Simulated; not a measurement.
**Single-point calculation of Ge₁₀Hf**

System: Ge₁₀Hf.
Method: RKS PBE0-d4/def2-mTZVPP.

The geometry comes from this level: PBE-D4/def2-SVP.

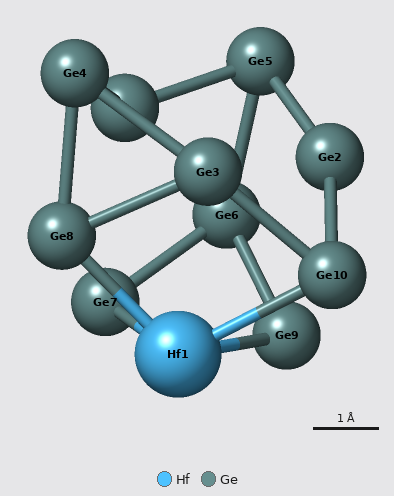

Figure 1. The structure as given in the input (ball-and-stick view, seen at a tilt; atoms are numbered from 1 in the order of the input). Sticks mark near contacts.

## The input
```yaml
crystal:
  periodic: [false, false, false]
  atoms:
    - {symbol: Hf, position_ang: [0.734683, 1.044449, -3.794612]}
    - {symbol: Ge, position_ang: [4.284832, 1.793236, -2.056893]}
    - {symbol: Ge, position_ang: [2.919428, -0.680931, -2.535504]}
    - {symbol: Ge, position_ang: [2.147879, -1.891184, -0.383419]}
    - {symbol: Ge, position_ang: [4.097035, 2.166709, 0.381630]}
    - {symbol: Ge, position_ang: [2.170239, 3.468197, -0.675175]}
    - {symbol: Ge, position_ang: [0.022988, 2.171930, -1.474723]}
    - {symbol: Ge, position_ang: [0.428261, -0.630818, -1.831902]}
    - {symbol: Ge, position_ang: [1.985362, 3.325802, -3.230272]}
    - {symbol: Ge, position_ang: [3.452105, 1.035153, -4.331955]}
    - {symbol: Ge, position_ang: [2.143588, 0.589557, 0.162726]}
basis:
  gaussian: {orbitals: def2-mTZVPP, fitting: {mean_field: def2-universal-jkfit}}
hamiltonian: {xc: {name: PBE0}, dispersion: d4}
```

Run on 2 CPU threads, shared host.

Launch command:
```bash
dft run in.yaml --threads 2 --pin off --events-out ev --progress --plain --max-ram 32768MiB --backend cuda --devices 0, --max-vram 18GiB
```

## Output
```
Functional definition: PBE0
  name "PBE0"
  cite "Adamo & Barone, J. Chem. Phys. 110, 6158 (1999) doi:10.1063/1.478522"
  cite "Perdew, Burke & Ernzerhof, Phys. Rev. Lett. 77, 3865 (1996) doi:10.1103/PhysRevLett.77.3865"
  parent pbe
  parameter a = 0.25
  parameter kappa = 0.804
  parameter beta = 0.06672455060314922
  exchange = (1 - a)*pbe_x(kappa = kappa, mu = beta*pi^2/3) + a*exact_x
  correlation = pbe_c(beta = beta)
2887 factors; integrals over basis functions are off by at most 4.9e-2 eV
mean field evaluation 1: about -566419.0767 eV, gradient 4.7e1 eV
mean field evaluation 2: about -566396.8891 eV, gradient 9.1e1 eV
mean field evaluation 4: about -566421.7328 eV, gradient 1.7e1 eV
mean field evaluation 8: about -566422.6717 eV, gradient 8.2e-1 eV
mean field evaluation 16: about -566422.6716 eV, gradient 2.4e-3 eV
mean field -566422.67163308 eV, -20815.6492474393 hartree, gradient 1.3e-5 eV, S^2 0.000000; 0 other end points of the search recorded, 0 dependent functions left out
reference -566422.67166565 eV, -20815.6492486362 hartree; 166, 166 occupied and 230, 230 virtual orbitals, 2887 factors
Total energy: -566423.78395574 eV, -20815.6901245432 hartree
```

## Key numbers

- outcome: converged
- total energy: −566423.7840 eV
- mean-field energy: −566422.6717 eV
- dispersion energy: −1.1123 eV
- SCF solution under orbital rotations: stable
- wall time: 7 s (CPU time 8.1 s)
- peak memory: 0.89 GiB

Hardware: one NVIDIA H100 GPU, with 2 threads of AMD EPYC 7R13. The machine and GPU were shared, and the program was a development build.
